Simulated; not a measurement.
**H2O (SMILES O): SVWN5/3-21G**

Aim: the energy change on altering one bond length of H2O at SVWN5/3-21G, from 2 runs. 

The calculation is run with an electronic-structure code.

67 further runs of the same task are left out: 1 that didn't finish, 66 set aside as unsound or not needed.

**Experimental background.**

The water molecule has been measured as vapour, isolated in solid neon, and enclosed singly in $\mathrm{C_{60}}$, where the cage alters its properties.

Infrared absorption of solid $\mathrm{H_2O@C_{60}}$ at 5 K puts the bending fundamental $\nu_2$ at $1569.2\ \mathrm{cm^{-1}}$ for ortho and $1571.0\ \mathrm{cm^{-1}}$ for para water, and the symmetric stretch $\nu_1$ at $3573.2$ and $3573.7\ \mathrm{cm^{-1}}$ respectively [2]. The antisymmetric stretch $\nu_3$, an average of two rovibrational lines, is $3659.6\ \mathrm{cm^{-1}}$ [2]. Combination bands lie at $5205.2$ ($\nu_2+\nu_3$), $6716.6$ ($2\nu_2+\nu_3$, 10 K) and $7065.8\ \mathrm{cm^{-1}}$ ($\nu_1+\nu_3$) [2]. The overtones $2\nu_2$, $3105.5\ \mathrm{cm^{-1}}$ at 10 K, and $2\nu_1$, $7027.0\ \mathrm{cm^{-1}}$, are estimates from para lines less their rotational energy [2]. Relative to free water, the cage lowers the bend and its overtone by 1.6% and the other frequencies by about 2.4% [2]. In solid neon at 6.5 K, a water band in the bending region appears at $1595.9\ \mathrm{cm^{-1}}$ [3]. Anharmonicity places the fundamentals of free water below its harmonic wavenumbers, by roughly $180\ \mathrm{cm^{-1}}$ for the stretches and $50\ \mathrm{cm^{-1}}$ for the bend, and the cage shift is additional.

The caged molecule also absorbs at $110\ \mathrm{cm^{-1}}$ through quantised motion of its centre of mass [2]. Fitted ground-state rotational constants, which absorb translation–rotation coupling, are $A=24.15\pm0.17$, $B=15.3\pm0.8$ and $C=8.48\pm0.07\ \mathrm{cm^{-1}}$ [2]. The dipole moment is $0.50\pm0.05$ D from infrared intensities, against $0.51\pm0.05$ D from earlier dielectric measurements [2]. Both are about a quarter of the free-molecule value, a reduction ascribed to the opposing dipole induced in the cage [2].

For $\mathrm{H_2{}^{17}O}$ vapour at 0.1–0.3 Pa, Lamb-dip spectroscopy gives $216698971.73\pm0.02$ MHz for the $1_{11}\leftarrow0_{00}$ line of the $(200)\leftarrow(000)$ overtone, with hyperfine structure removed [4]. This is a single rovibrational line, not the band origin. The $^{17}\mathrm{O}$ quadrupole coupling constants in the excited (200) state are $\chi_{aa}=-8.86\pm0.09$ and $\chi_{bb}=-1.86\pm0.14$ MHz, with $3\sigma$ uncertainties [4].

Electron impact gives an appearance energy of $12.6\pm0.5$ eV for $\mathrm{H_2O^+}$, measured on residual water from a copper carboxylate sample [5]. Emission from excited $\mathrm{H_2O^+}$ in high bending levels begins at $15.8\pm0.3$ eV, compared with an earlier $15.0\pm0.5$ eV [1]; these are not lowest ionisation energies.

Dissociation to $\mathrm{OH}(A\,^2\Sigma^+)$ has an emission threshold of $9.4\pm0.3$ eV, just above the thermochemical minimum, while an earlier measurement gave $9.0\pm0.3$ eV [1]. The two agree within their uncertainties. Balmer-$\alpha$ emission from the hydrogen fragment starts at $17.74\pm0.3$ eV, and emission from $\mathrm{OH^+}(A\,^3\Pi)$ at about $23.0\pm0.3$ eV [1]. The latter exceeds its thermochemical minimum by more than 1 eV, so it is better read as an onset of detectable emission than as a reaction energy.

Sources

[1] "Diagnostics of collisions between electrons and water molecules in near-ultraviolet and visible wavelengths" (2019, arXiv:1909.08878)
[2] "Infrared spectroscopy of endohedral water in C$_{60}$" (2021, arXiv:2102.06389)
[3] "Separate silicate and carbonaceous solids formed from mixed atomic and molecular species diffusing in neon ice" (2020, arXiv:2002.10728)
[4] "Hyperfine-Resolved Near-Infrared Spectra of H217O" (2021, doi:10.1021/acs.jpca.1c05681)
[5] "Electron interaction with copper(II) carboxylate compounds" (2018, doi:10.3762/bjnano.9.38)

This is context; the session makes no direct comparison.

**1. The molecule**

H2O: 3 atoms, total charge 0, spin state singlet. SMILES: `O`. The shape is that of a PBE0-D4/def2-TZVP optimisation.

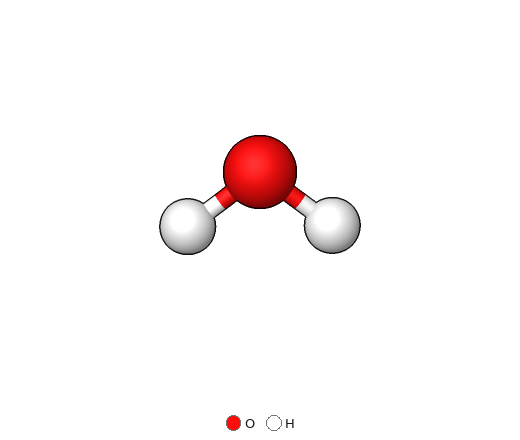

Viewed from a chosen angle; oxygen red, hydrogen white.

**2. A single-point energy at SVWN5/3-21G**

The input, molecule.yaml:

```yaml
crystal:
  periodic: [false, false, false]
  atoms:
    - {symbol: O, position_ang: [-0.302700, 0.200200, -0.140600]}
    - {symbol: H, position_ang: [0.466500, 0.548400, 0.315300]}
    - {symbol: H, position_ang: [-0.163800, -0.748600, -0.174700]}
basis:
  gaussian: {orbitals: 3-21G.json}
hamiltonian: {xc: {name: SVWN5}}
accuracy: high
```

The basis set 3-21G is read from a file made from the Basis Set Exchange's data (not shown).

Run with:

```bash
$ dft run molecule.yaml --threads 1 --pin off --max-ram 2610MiB --events-out events.jsonl --progress --plain --runs-dir runs
```

The log of the run:

```text
Warning: RAYON_NUM_THREADS=1 ignored (pool sized by the plan → 1); use --threads N
Functional definition: SVWN5
  name "SVWN5"
  exchange = slater_x
  correlation = vwn5_c
190 factors; integrals over basis functions are off by at most 5.7e-9 eV
mean field evaluation 1: about -2048.6711 eV, gradient 4.7e1 eV
mean field evaluation 2: about -2043.8991 eV, gradient 6.9e1 eV
mean field evaluation 4: about -2051.9559 eV, gradient 3.7e-1 eV
mean field evaluation 8: about -2051.9497 eV, gradient 1.2e-3 eV
mean field evaluation 16: about -2051.9497 eV, gradient 8.0e-8 eV
mean field -2051.94973136 eV, -75.4077617659 hartree, gradient 8.0e-8 eV, S^2 0.000000; 0 other end points of the search recorded, 0 dependent functions left out
reference -2051.94973236 eV, -75.4077618028 hartree; 5, 5 occupied and 8, 8 virtual orbitals, 190 factors
Total energy: -2051.94973236 eV, -75.4077618028 hartree
```

Run time: 0.34 s. Hardware: 1 thread of Arm Neoverse N1, shared host.

**3. The distorted shape at the same level**

The input, job.yaml:

```yaml
crystal:
  periodic: [false, false, false]
  atoms:
    - {symbol: O, position_ang: [-0.337425, 0.437401, -0.132075]}
    - {symbol: H, position_ang: [0.431775, 0.785601, 0.323825]}
    - {symbol: H, position_ang: [-0.163800, -0.748600, -0.174700]}
basis:
  gaussian:
    orbitals: 3-21G.json
total_charge: 0
hamiltonian:
  xc: {name: SVWN5}
accuracy: high
```

The basis set 3-21G is read from a file made from the Basis Set Exchange's data (not shown).

Run with:

```bash
$ dft run job.yaml --threads 1 --pin off --max-ram 2610MiB --events-out events.jsonl --progress --plain --runs-dir runs
```

The log of the run:

```text
Warning: RAYON_NUM_THREADS=1 ignored (pool sized by the plan → 1); use --threads N
[... 4 set-up lines as earlier in the session ...]
189 factors; integrals over basis functions are off by at most 4.7e-9 eV
mean field evaluation 1: about -2047.9300 eV, gradient 4.6e1 eV
mean field evaluation 2: about -2037.8267 eV, gradient 8.1e1 eV
mean field evaluation 4: about -2051.4460 eV, gradient 1.5e0 eV
mean field evaluation 8: about -2051.4495 eV, gradient 1.1e-3 eV
mean field evaluation 16: about -2051.4495 eV, gradient 4.3e-8 eV
mean field -2051.44954116 eV, -75.3893801154 hartree, gradient 4.3e-8 eV, S^2 0.000000; 0 other end points of the search recorded, 0 dependent functions left out
reference -2051.44954234 eV, -75.3893801585 hartree; 5, 5 occupied and 8, 8 virtual orbitals, 189 factors
Total energy: -2051.44954234 eV, -75.3893801585 hartree
```

Wall time 0.37 s (1 thread of Arm Neoverse N1, shared host).

**4. What came out**

Level: SVWN5/3-21G.

```
                                                         quantity         value
                                        first shape: total energy  -75.40776 Eh
                                    distorted shape: total energy  -75.38938 Eh
energy change with the O1–H3 bond stretched from 0.960 to 1.199 Å      0.500 eV
```

With the O1–H3 bond stretched from 0.960 to 1.199 Å the energy rises by 0.50 eV (11.5 kcal/mol). The first shape isn't relaxed at this level, so the change isn't measured from a minimum.
